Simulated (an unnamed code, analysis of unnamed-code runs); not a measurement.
# Zn_S (−2) in a 56-atom cell of Al2ZnS4 (Fd-3m)

One charge state (−2) of a antisite in Al2ZnS4 (Fd-3m), run in a cell of 56 host atoms with 1 S taken out and 1 Zn put in.

Program: the unnamed code. Level of theory: plane-wave PAW DFT, PBEsol; relaxation and single points of a defect supercell at fixed charge in a uniform background. Results are calculated unless marked as measured.

## (1) Starting point

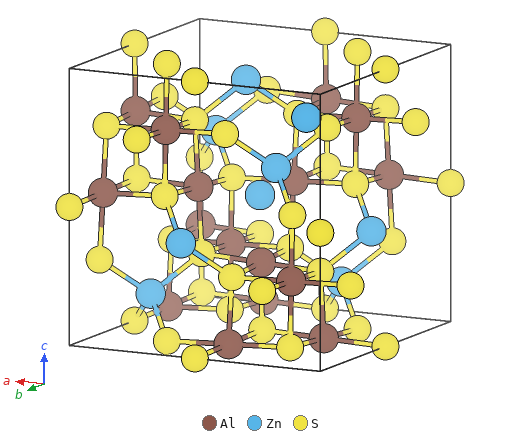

The starting structure, seen from a free direction (aluminium brown, zinc blue, sulfur yellow). Bonds to atoms that aren't drawn are left out. Some periodic images of atoms are drawn too.

The cell holds 56 atoms: 16 Al, 9 Zn and 31 S. Its edges and angles: a = 9.974 Å, b = 9.974 Å, c = 9.974 Å, α = 90.0°, β = 90.0°, γ = 90.0°. It derives from Al2ZnS4 (space group Fd-3m). Nearest the centre at fractional (0.384, 0.616, 0.616): Zn26 at 0.00 Å, Zn18 at 2.32 Å, Al12 at 2.41 Å, Al1 at 2.41 Å, Al6 at 2.41 Å, S56 at 3.27 Å, S51 at 3.27 Å, S33 at 3.27 Å. The cell carries charge −2.

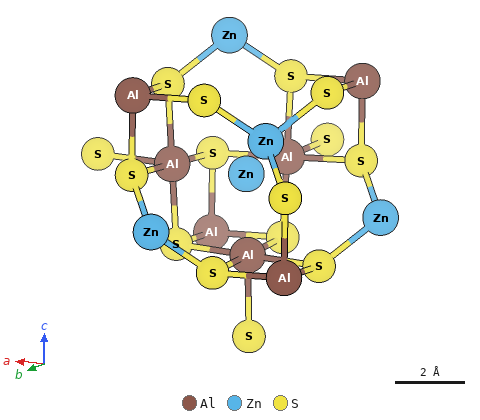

The atoms within 5 Å of the centre.

Known beforehand: the electronic dielectric constant, 6.54, and the static one, 11.03, from a response run on this crystal (DFPT, PBEsol) at that run's own cell.

The cell's shortest repeat is 10.0 Å.

Spin is on, and the cell's moment is fixed at 2 μB.

## (2) Relaxation, PBEsol

Each atom starts 0.05 Å or so off its site in a random direction: a symmetric start keeps its symmetry, and would miss off-centre moves and Jahn–Teller distortions. Forces are taken at the zone centre alone. The cell holds 2 electrons more than the neutral one, with a uniform background that keeps it neutral on the whole. The moment is locked at 2 μB to get this spin state; other moments, where tried, are runs of their own.

qm2_M2.relax_smeared/input.yaml reads:

```yaml
crystal:
  lattice:
    - [9.97351626, 0.0, 0.0]
    - [0.0, 9.97351626, 0.0]
    - [0.0, 0.0, 9.97351626]
  atoms:
    - { symbol: Al, position: [0.375, 0.375, 0.625] }
    - { symbol: Al, position: [0.375, 0.875, 0.125] }
    - { symbol: Al, position: [0.875, 0.375, 0.125] }
    - { symbol: Al, position: [0.875, 0.875, 0.625] }
    - { symbol: Al, position: [0.375, 0.125, 0.875] }
    - { symbol: Al, position: [0.375, 0.625, 0.375] }
    - { symbol: Al, position: [0.875, 0.125, 0.375] }
    - { symbol: Al, position: [0.875, 0.625, 0.875] }
    - { symbol: Al, position: [0.125, 0.125, 0.625] }
    - { symbol: Al, position: [0.125, 0.625, 0.125] }
    - { symbol: Al, position: [0.625, 0.125, 0.125] }
    - { symbol: Al, position: [0.625, 0.625, 0.625] }
    - { symbol: Al, position: [0.125, 0.375, 0.875] }
    - { symbol: Al, position: [0.125, 0.875, 0.375] }
    - { symbol: Al, position: [0.625, 0.375, 0.375] }
    - { symbol: Al, position: [0.625, 0.875, 0.875] }
    - { symbol: Zn, position: [0.25, 0.25, 0.25] }
    - { symbol: Zn, position: [0.25, 0.75, 0.75] }
    - { symbol: Zn, position: [0.75, 0.25, 0.75] }
    - { symbol: Zn, position: [0.75, 0.75, 0.25] }
    - { symbol: Zn, position: [0.0, 0.0, 0.0] }
    - { symbol: Zn, position: [0.0, 0.5, 0.5] }
    - { symbol: Zn, position: [0.5, 0.0, 0.5] }
    - { symbol: Zn, position: [0.5, 0.5, 0.0] }
    - { symbol: S, position: [0.38407402, 0.11592598, 0.11592598] }
    - { symbol: S, position: [0.38407402, 0.61592598, 0.61592598] }
    - { symbol: S, position: [0.88407402, 0.11592598, 0.61592598] }
    - { symbol: S, position: [0.88407402, 0.61592598, 0.11592598] }
    - { symbol: S, position: [0.36592598, 0.36592598, 0.86592598] }
    - { symbol: S, position: [0.36592598, 0.86592598, 0.36592598] }
    - { symbol: S, position: [0.86592598, 0.36592598, 0.36592598] }
    - { symbol: S, position: [0.86592598, 0.86592598, 0.86592598] }
    - { symbol: S, position: [0.38407402, 0.38407402, 0.38407402] }
    - { symbol: S, position: [0.38407402, 0.88407402, 0.88407402] }
    - { symbol: S, position: [0.88407402, 0.38407402, 0.88407402] }
    - { symbol: S, position: [0.88407402, 0.88407402, 0.38407402] }
    - { symbol: S, position: [0.36592598, 0.13407402, 0.63407402] }
    - { symbol: S, position: [0.36592598, 0.63407402, 0.13407402] }
    - { symbol: S, position: [0.86592598, 0.13407402, 0.13407402] }
    - { symbol: S, position: [0.86592598, 0.63407402, 0.63407402] }
    - { symbol: S, position: [0.13407402, 0.36592598, 0.63407402] }
    - { symbol: S, position: [0.13407402, 0.86592598, 0.13407402] }
    - { symbol: S, position: [0.63407402, 0.36592598, 0.13407402] }
    - { symbol: S, position: [0.63407402, 0.86592598, 0.63407402] }
    - { symbol: S, position: [0.13407402, 0.13407402, 0.86592598] }
    - { symbol: S, position: [0.13407402, 0.63407402, 0.36592598] }
    - { symbol: S, position: [0.63407402, 0.13407402, 0.36592598] }
    - { symbol: S, position: [0.63407402, 0.63407402, 0.86592598] }
    - { symbol: S, position: [0.11592598, 0.38407402, 0.11592598] }
    - { symbol: S, position: [0.11592598, 0.88407402, 0.61592598] }
    - { symbol: S, position: [0.61592598, 0.38407402, 0.61592598] }
    - { symbol: S, position: [0.61592598, 0.88407402, 0.11592598] }
    - { symbol: S, position: [0.11592598, 0.11592598, 0.38407402] }
    - { symbol: S, position: [0.11592598, 0.61592598, 0.88407402] }
    - { symbol: S, position: [0.61592598, 0.11592598, 0.88407402] }
    - { symbol: S, position: [0.61592598, 0.61592598, 0.38407402] }
  supercell: [1, 1, 1]
  defects: [{ substitution: { at: 25, symbol: Zn } }]
total_charge: -2
basis:
  ecutwfc: 420
  xc_grid: 2
hamiltonian:
  xc: pbesol
  pseudopotentials: { kind: paw, paw: { folder: soft_1 }, xc_functional: pbe }
kpoints:
  mp_grid: { grid: [1, 1, 1] }
magnetization:
  spin_polarized: true
  initial_magnetization: 2
  spin_locking: { lock_magnetization: hard }
scf:
  occupations: { method: fermi_dirac, width: 0.01 }
  max_iter: 100
output:
  forces: true
  charged_corrections: { epsilon: 6.54, static_epsilon: 11.03 }
relax:
  f_tol: 0.01
  max_steps: 80
  random_displacement: { amplitude: 0.05, seed: 7993 }
checkpoint:
  write: "../qm2_M2.relax_smeared.run"
  compress: false
  write_wavefunctions: true
  write_every: 100000
```

Started as:

```console
dft run input.yaml --threads 4 --pin off --max-ram 7536MiB --backend cpu --events-out ev --progress --plain --runs-dir out
```

Numbers of over 12 decimals in the logs are rounded to 6 here.

What it wrote:

```text
[... repeated set-up lines and file paths are left out, and long positions are rounded to six places ...]
Engine: dft, aarch64-unknown-linux-gnu
Pseudopotentials: kind: paw
Pseudopotential: Al, paw, valence charge 3, recommended cutoff 420 eV (normal), soft_1/Al.paw
Pseudopotential: Zn, paw, valence charge 12, recommended cutoff 420 eV (normal), soft_1/Zn.paw
Pseudopotential: S, paw, valence charge 6, recommended cutoff 420 eV (normal), soft_1/S.paw
Functional definition: PBEsol
  exchange = pbesol_x
  correlation = pbesol_c
Crystal: 56 atoms, lattice volume = 992.076 Å³
Basis set: ecut = 420 eV, 19381 PW (Γ), exchange–correlation on 144×144×144 points (8 copies of the dense FFT grid, shifted against one another)
Bands: 229, of which v1, the nominal top of the filled ones, is band 172 counted from 1 (171 counted from 0)
Symmetry: 1 space group operations
k-points: 1
Non-local potential: Al, projectors of the file, l = 0: 2, l = 1: 2, l = 2: 1
Non-local potential: Zn, projectors of the file, l = 0: 2, l = 1: 2, l = 2: 3, l = 3: 1
Non-local potential: S, projectors of the file, l = 0: 2, l = 1: 2, l = 2: 1
PAW form: soft (Blöchl's): semilocal exchange-correlation on the pseudo side does not see the compensation charge
PAW frozen core: Al, regenerated for the run's functional, and the local potential with it (the file was generated under x = pbe(κ = 0.804, μ = 0.219515), c = pbe(β = 0.066725))
PAW frozen core: Zn, regenerated for the run's functional, and the local potential with it (the file was generated under x = pbe(κ = 0.804, μ = 0.219515), c = pbe(β = 0.066725))
PAW frozen core: S, regenerated for the run's functional, and the local potential with it (the file was generated under x = pbe(κ = 0.804, μ = 0.219515), c = pbe(β = 0.066725))
PAW one-centre angular grid: Al, 110 points (default); XC on 64 Gauss nodes
PAW one-centre angular grid: Zn, 590 points (default); XC on 64 Gauss nodes
PAW one-centre angular grid: S, 110 points (default); XC on 64 Gauss nodes
Initial density: superposition of atomic densities (chi_scale 0.1, normalization cell, long waves kept (reshape's long-wave potential 0.37 eV rms))
Starting moments: Σ|m| = 2 μB on 56 of 56 sites
Initial wavefunctions: pseudopotential atomic-orbital guess
Functional: x = pbesol(κ = 0.804, μ = 0.123457), c = pbesol(β = 0.046)
SCF iter   1: F=—  HF=-65395.048956 eV  |F-HF|=—  |Δ(HF+E_count)|=         —  Δρ=2.11e-2 (↑2.11e-2 ↓2.03e-2)  dr2=3.26e1  dr2_m=1.31e-1  M=2.000 μB ∫|m|=2.020 μB  β_m=0.30  ethr=3.10e-3  ⟨swp⟩=10.0  Hψ=2653  notcnv=0  defer=75
preconditioner: auto → Resta (q_TF=auto, 2.287 Å⁻¹)  ε∞=5.1  [insulator: Δε(μ)=0.489 eV  Ē_g=10.827 eV  σ=0.010 eV  W_gap=1.00  n_scr=202 (ndim 8)  ℏωp=21.9 eV  f_vac=0.000  D(μ)=0.00/eV (n_scr^D=0)  ε∞_Penn≈5.1]
spin=Collinear: Resta preconditioning applied to the charge; magnetization (m = ρ↑ − ρ↓) channel mixes plain (no charge-response kernel on spin).
SCF iter   2: F=—  HF=-65390.696940 eV  |F-HF|=—  |Δ(HF+E_count)|=    4.35e0  Δρ=1.43e-2 (↑1.43e-2 ↓1.39e-2)  dr2=1.37e1  dr2_m=6.95e-2  M=2.000 μB ∫|m|=2.023 μB  β_m=0.57  ethr=3.10e-3  ⟨swp⟩=2.5  Hψ=718  notcnv=0  defer=102
SCF iter   3: F=—  HF=-65388.587814 eV  |F-HF|=—  |Δ(HF+E_count)|=    2.11e0  Δρ=7.79e-3 (↑7.79e-3 ↓5.63e-3)  dr2=7.83e0  dr2_m=6.27e-2  M=2.000 μB ∫|m|=2.086 μB  β_m=0.53  ethr=3.10e-3  ⟨swp⟩=3.0  Hψ=754  notcnv=0  defer=101
SCF iter   4: F=—  HF=-65387.903277 eV  |F-HF|=—  |Δ(HF+E_count)|=   6.85e-1  Δρ=2.70e-3 (↑2.70e-3 ↓2.68e-3)  dr2=2.40e-1  dr2_m=5.73e-3  M=2.000 μB ∫|m|=2.133 μB  β_m=0.63  ethr=2.27e-3  ⟨swp⟩=2.5  Hψ=538  notcnv=0  defer=100
SCF iter   5: F=—  HF=-65387.906857 eV  |F-HF|=—  |Δ(HF+E_count)|=   3.58e-3  Δρ=1.80e-3 (↑1.80e-3 ↓1.77e-3)  dr2=2.06e-1  dr2_m=2.07e-3  M=2.000 μB ∫|m|=2.270 μB  β_m=0.60  ethr=6.97e-5  ⟨swp⟩=3.0  Hψ=588  notcnv=0  defer=101
SCF iter   6: F=—  HF=-65387.894400 eV  |F-HF|=—  |Δ(HF+E_count)|=   1.25e-2  Δρ=9.45e-4 (↑9.45e-4 ↓6.85e-4)  dr2=6.08e-2  dr2_m=5.66e-4  M=2.000 μB ∫|m|=2.241 μB  β_m=0.54  ethr=5.98e-5  ⟨swp⟩=4.0  Hψ=831  notcnv=0  defer=95
SCF iter   7: F=—  HF=-65387.889942 eV  |F-HF|=—  |Δ(HF+E_count)|=   4.46e-3  Δρ=4.16e-4 (↑4.16e-4 ↓2.86e-4)  dr2=1.63e-2  dr2_m=1.41e-4  M=2.000 μB ∫|m|=2.256 μB  β_m=0.68  ethr=1.77e-5  ⟨swp⟩=2.0  Hψ=576  notcnv=0  defer=95
SCF iter   8: F=—  HF=-65387.889307 eV  |F-HF|=—  |Δ(HF+E_count)|=   6.35e-4  Δρ=1.15e-4 (↑1.15e-4 ↓1.05e-4)  dr2=3.46e-4  dr2_m=1.45e-5  M=2.000 μB ∫|m|=2.279 μB  β_m=0.70  ethr=4.73e-6  ⟨swp⟩=2.0  Hψ=397  notcnv=0  defer=95
SCF iter   9: F=—  HF=-65387.890055 eV  |F-HF|=—  |Δ(HF+E_count)|=   7.47e-4  Δρ=5.46e-5 (↑5.46e-5 ↓5.14e-5)  dr2=1.05e-4  dr2_m=5.00e-6  M=2.000 μB ∫|m|=2.287 μB  β_m=0.70  ethr=1.01e-7  ⟨swp⟩=2.0  Hψ=689  notcnv=0  defer=95
SCF iter  10: F=—  HF=-65387.890084 eV  |F-HF|=—  |Δ(HF+E_count)|=   2.89e-5  Δρ=3.14e-5 (↑3.14e-5 ↓3.14e-5)  dr2=2.15e-5  dr2_m=2.05e-6  M=2.000 μB ∫|m|=2.293 μB  β_m=0.63  ethr=3.04e-8  ⟨swp⟩=2.0  Hψ=644  notcnv=0  defer=95
SCF iter  11: F=—  HF=-65387.890086 eV  |F-HF|=—  |Δ(HF+E_count)|=   2.29e-6  Δρ=1.68e-5 (↑1.62e-5 ↓1.68e-5)  dr2=4.78e-6  dr2_m=8.78e-7  M=2.000 μB ∫|m|=2.296 μB  β_m=0.63  ethr=6.24e-9  ⟨swp⟩=2.0  Hψ=646  notcnv=0  defer=95
SCF iter  12: F=—  HF=-65387.890088 eV  |F-HF|=—  |Δ(HF+E_count)|=   2.00e-6  Δρ=9.14e-6 (↑7.01e-6 ↓9.14e-6)  dr2=1.04e-6  dr2_m=4.70e-7  M=2.000 μB ∫|m|=2.297 μB  β_m=0.73  ethr=7.27e-10  ⟨swp⟩=4.0  Hψ=1434  notcnv=0
SCF iter  13: F=—  HF=-65387.890090 eV  |F-HF|=—  |Δ(HF+E_count)|=   1.92e-6  Δρ=4.50e-6 (↑4.41e-6 ↓4.50e-6)  dr2=2.97e-7  dr2_m=1.10e-7  M=2.000 μB ∫|m|=2.299 μB  β_m=0.75  ethr=3.02e-10  ⟨swp⟩=4.0  Hψ=1383  notcnv=0
SCF iter  14: F=—  HF=-65387.890090 eV  |F-HF|=—  |Δ(HF+E_count)|=   4.46e-7  Δρ=2.59e-6 (↑2.31e-6 ↓2.59e-6)  dr2=8.71e-8  dr2_m=2.03e-8  M=2.000 μB ∫|m|=2.300 μB  β_m=0.81  ethr=8.65e-11  ⟨swp⟩=4.0  Hψ=1194  notcnv=0
SCF iter  15: F=—  HF=-65387.890090 eV  |F-HF|=—  |Δ(HF+E_count)|=   7.77e-8  Δρ=1.72e-6 (↑1.37e-6 ↓1.72e-6)  dr2=4.92e-8  dr2_m=9.27e-9  M=2.000 μB ∫|m|=2.301 μB  β_m=0.82  ethr=2.53e-11  ⟨swp⟩=3.0  Hψ=1027  notcnv=0
SCF iter  16: F=-65387.890090 eV  HF=-65387.890090 eV  |F-HF|=2.65e-8  |Δ(HF+E_count)|=   4.12e-8  Δρ=8.81e-7 (↑8.81e-7 ↓6.93e-7)  dr2=2.89e-8  dr2_m=2.27e-9  M=2.000 μB ∫|m|=2.301 μB  ethr=1.43e-11  ⟨swp⟩=3.0  Hψ=951  notcnv=0
SCF 1 converged in 16 iterations: F = -65387.890090 eV  dr2 = 2.89e-8
  greatest PAW one-centre occupation: 0.985 electrons in one spin orbital (limit 2), on the Zn atom at site 22 (counted from 0), in its partial waves of l = 2
[...]
relax step  15: F+E_penalty+E_count = -65388.99009509 eV  Δ(F+E_penalty+E_count) = +9.615e-3 eV  max|allowed force component| = 1.880e-1 eV/Å  Δτ_max = 0.1395 Å  (7 SCF iters, dr2 threshold 8.31e-6 eV, rejected (line search))
relax step  16: F+E_penalty+E_count = -65389.00611969 eV  Δ(F+E_penalty+E_count) = -6.410e-3 eV  max|allowed force component| = 9.019e-2 eV/Å  Δτ_max = 0.0440 Å  (9 SCF iters, accepted)
relax step  17: F+E_penalty+E_count = -65389.01958542 eV  Δ(F+E_penalty+E_count) = -1.347e-2 eV  max|allowed force component| = 1.012e-1 eV/Å  Δτ_max = 0.0976 Å  (7 SCF iters, dr2 threshold 7.96e-6 eV, accepted)
relax step  18: F+E_penalty+E_count = -65389.02532106 eV  Δ(F+E_penalty+E_count) = -5.736e-3 eV  max|allowed force component| = 9.006e-2 eV/Å  Δτ_max = 0.1102 Å  (6 SCF iters, dr2 threshold 1.00e-5 eV, accepted)
relax step  19: F+E_penalty+E_count = -65389.02721385 eV  Δ(F+E_penalty+E_count) = -1.893e-3 eV  max|allowed force component| = 6.082e-2 eV/Å  Δτ_max = 0.0238 Å  (6 SCF iters, dr2 threshold 6.42e-6 eV, accepted)
relax step  20: F+E_penalty+E_count = -65389.02976188 eV  Δ(F+E_penalty+E_count) = -2.548e-3 eV  max|allowed force component| = 1.990e-2 eV/Å  Δτ_max = 0.0241 Å  (6 SCF iters, dr2 threshold 1.69e-6 eV, accepted)
relax step  21: F+E_penalty+E_count = -65389.03001755 eV  Δ(F+E_penalty+E_count) = -2.557e-4 eV  max|allowed force component| = 2.168e-2 eV/Å  Δτ_max = 0.0077 Å  (7 SCF iters, accepted)
SCF iter   1: F=—  HF=-65389.029707 eV  |F-HF|=—  |Δ(HF+E_count)|=         —  Δρ=6.95e-5 (↑6.71e-5 ↓6.95e-5)  dr2=1.87e-4  dr2_m=1.97e-6  M=2.000 μB ∫|m|=2.126 μB  β_m=0.30  ethr=3.66e-7  ⟨swp⟩=7.0  Hψ=1459  notcnv=0  defer=102
SCF iter   2: F=—  HF=-65389.029692 eV  |F-HF|=—  |Δ(HF+E_count)|=   1.51e-5  Δρ=4.68e-5 (↑4.51e-5 ↓4.68e-5)  dr2=6.63e-5  dr2_m=8.83e-7  M=2.000 μB ∫|m|=2.126 μB  β_m=0.52  ethr=5.43e-8  ⟨swp⟩=2.0  Hψ=603  notcnv=0  defer=102
SCF iter   3: F=—  HF=-65389.030280 eV  |F-HF|=—  |Δ(HF+E_count)|=   5.88e-4  Δρ=1.54e-5 (↑1.50e-5 ↓1.54e-5)  dr2=5.03e-6  dr2_m=5.63e-8  M=2.000 μB ∫|m|=2.126 μB  β_m=0.51  ethr=1.93e-8  ⟨swp⟩=2.5  Hψ=553  notcnv=0  defer=102
SCF iter   4: F=—  HF=-65389.030279 eV  |F-HF|=—  |Δ(HF+E_count)|=   6.58e-7  Δρ=6.11e-6 (↑6.08e-6 ↓6.11e-6)  dr2=1.08e-6  dr2_m=8.48e-9  M=2.000 μB ∫|m|=2.126 μB  β_m=0.54  ethr=1.46e-9  ⟨swp⟩=2.0  Hψ=638  notcnv=0  defer=102
SCF iter   5: F=—  HF=-65389.030279 eV  |F-HF|=—  |Δ(HF+E_count)|=   6.38e-8  Δρ=1.73e-6 (↑1.73e-6 ↓1.71e-6)  dr2=1.34e-7  dr2_m=1.32e-9  M=2.000 μB ∫|m|=2.126 μB  β_m=0.68  ethr=3.15e-10  ⟨swp⟩=2.0  Hψ=576  notcnv=0  defer=102
SCF iter   6: F=-65389.030279 eV  HF=-65389.030279 eV  |F-HF|=2.12e-9  |Δ(HF+E_count)|=   5.03e-9  Δρ=5.47e-7 (↑5.21e-7 ↓5.47e-7)  dr2=9.11e-9  dr2_m=1.08e-10  M=2.000 μB ∫|m|=2.126 μB  ethr=2.91e-11  ⟨swp⟩=4.0  Hψ=1433  notcnv=0
SCF 22 converged in 6 iterations: F = -65389.030279 eV  dr2 = 9.11e-9
relax step  22: F+E_penalty+E_count = -65389.03027880 eV  Δ(F+E_penalty+E_count) = -2.613e-4 eV  max|allowed force component| = 7.968e-3 eV/Å  Δτ_max = 0.0064 Å  (6 SCF iters, accepted)
NSCF: frozen V_eff on 1 k-points
the band table was solved once a step of the walk had ended and its energy, with any forces and stress, was formed, with the checks that follow a solve (2218 applications of the Hamiltonian). They found nothing against the state; [...]
SCF converged after 6 iterations
Stability checked in part: among states of this total moment the steps that led to this state did not find it unstable. No probe was made; neither looks for a lower state of another moment (fixed_total_moment; see scf.lower_state_search)
Magnetization: 2.0000 μB (173.0000 up, 171.0000 down)
Absolute magnetization: 2.1306 μB (∫|ρ↑−ρ↓|, with the PAW one-centre terms)
Spin contamination: 0.0020 ħ² per cell (⟨S²⟩ above its minimum at these occupations)
Per-site moments (μB) at R_I (Å): [(0.054814, 0.967275), (0.023375, 0.989907), (0.033299, 0.987313), [... 53 left out ...]
Free energy (F): -65389.030279 eV
Harris-Foulkes:  -65389.030279 eV  (|F-HF|=2.12e-9)
Internal energy: -65389.030274 eV  (E = F + TS)
E sigma→0 (E₀):  -65389.030276 eV
Entropy (-TS):   -0.000005 eV (-0.000 meV/atom)
Fermi energy:    8.514908 (↑ 8.570969, ↓ 8.346927) eV
--- Per-component energies (eV) ---
  E_band       = 338.030641
  E_kinetic    = 5074.380423
  E_local      = -24437.395527  (includes V_loc(G=0)·N_el)
  E_nonlocal   = 8610.254315
  E_hartree    = 9390.218963
  E_xc         = -4081.138613
  E_vxc        = -3563.973878  (∫ρ·V_xc dr)
  E_paw        = -42403.582143  (= ΣΔE_a)
  E_vpaw       = -4125.673143  (= ΣTr[D̂ρ^β])
  E_aug_tail   = -0.002248  (compensation charges beyond the density's cutoff)
  E_ewald      = -17551.168302
  E_core_change = 9.402858  (= ΣΔE_core)
  E_smearing   = -0.000005  (= −TS)
  E_closure    = -0.000000  (closes the sum)
  E_deformation_potential = -26.768232  (in the stress; not in F)
  Σ components = -65389.030279   (vs F -65389.030279, Δ=0.00e0)
--- Forces (eV/Å), atoms counted from 1 ---
  atom   1  Al    -0.00094203     0.00334764    -0.00088568
  atom   2  Al     0.00029067     0.00062739    -0.00218702
  [... 3 atoms left out ...]
  atom   6  Al    -0.00110815    -0.00028911     0.00415299
  [... 5 atoms left out ...]
  atom  12  Al     0.00796869    -0.00060636    -0.00052118
  [... 5 atoms left out ...]
  atom  18  Zn     0.00061063    -0.00269412    -0.00245448
  [... 7 atoms left out ...]
  atom  26  Zn     0.00114005     0.00055341     0.00073126
  [... 6 atoms left out ...]
  atom  33  S      0.00108510     0.00182885     0.00208501
  [... 10 atoms left out ...]
  atom  44  S     -0.00034511     0.00036123     0.00040142
  [... 3 atoms left out ...]
  atom  48  S     -0.00005368     0.00025347     0.00034036
  [... 2 atoms left out ...]
  atom  51  S      0.00032828    -0.00016702    -0.00009898
  [... 4 atoms left out ...]
  atom  56  S      0.00019645    -0.00026066    -0.00054545
  max |Σ_I F_I| component: 1.49e-5 eV/Å
--- Charged-cell corrections in eV (Makov–Payne, q = -2.000 e, ε = 11.030) ---
  F (periodic)     = -65389.030279  (uncorrected; the corrections below are reported, never added to it)
  E_corr1          = +0.742785  (monopole, q²α_M/2εL)
  F Makov-Payne    = -65388.287494  (F + E_corr1; no measured alignment; for a localised charge, not one spread in a band: unchecked)
  no potential alignment in this run, which stands beside a crystal: run the host's input off dft write-host-input, and read the two finished runs by dft place-levels (neither reads a slab, a wire or a sheet, whose cell leaves a vacuum)
--- Band table (eV) ---
  k-point 0 ↑: bands = ["-7.6976", "-6.9445", "-6.9401", "-6.9171", [... 221 left out ...] "13.4875", "13.4989", "13.6012", "13.6027"]
  k-point 0 ↓: bands = ["-7.6725", "-6.9247", "-6.9178", "-6.8973", [... 221 left out ...] "13.5611", "13.5759", "13.6548", "13.6551"]
--- Relaxed structure (22 steps of the walk, 20 accepted, 0 SCFs on fresh bases) ---
  F+E_penalty+E_count = -65389.03027880 eV   max|allowed force component| = 7.968e-3 eV/Å
  atoms:
    - { symbol: Al, position: [0.386493, 0.363971, 0.609027] }
    - { symbol: Al, position: [0.374831, 0.873602, 0.126241] }
    [... 3 atoms left out ...]
    - { symbol: Al, position: [0.386536, 0.609021, 0.363899] }
    [... 5 atoms left out ...]
    - { symbol: Al, position: [0.644498, 0.621451, 0.621411] }
    [... 5 atoms left out ...]
    - { symbol: Zn, position: [0.230561, 0.762505, 0.762459] }
    [... 7 atoms left out ...]
    - { symbol: Zn, position: [0.326504, 0.612360, 0.612202] }
    [... 6 atoms left out ...]
    - { symbol: S, position: [0.392494, 0.369665, 0.369660] }
    [... 10 atoms left out ...]
    - { symbol: S, position: [0.629620, 0.860434, 0.631749] }
    [... 3 atoms left out ...]
    - { symbol: S, position: [0.629631, 0.631779, 0.860399] }
    [... 2 atoms left out ...]
    - { symbol: S, position: [0.624206, 0.386773, 0.611377] }
    [... 4 atoms left out ...]
    - { symbol: S, position: [0.624245, 0.611400, 0.386731] }
```

The job ended after 4.4 min (4 threads of Arm Neoverse V1, shared host; peak memory 1.6 GiB).

[end of part 1 of 2]

[Logs are printed without paths, hosts, clocks, repeated set-up lines and the standing remarks that a program may print on its own settings, such as how far it seeks lower states.]

[Hosts, paths, dates, database ids (printed as entryN), source tags and the programs' standing remarks are cut or masked in the printed files.]

[A defect's name tells the site on which it was built; relaxed atoms can leave that site.]

[For some hosts the program warned that the k-mesh of the response run may be too coarse for force constants and the static dielectric constant; such warnings are not shown here.]
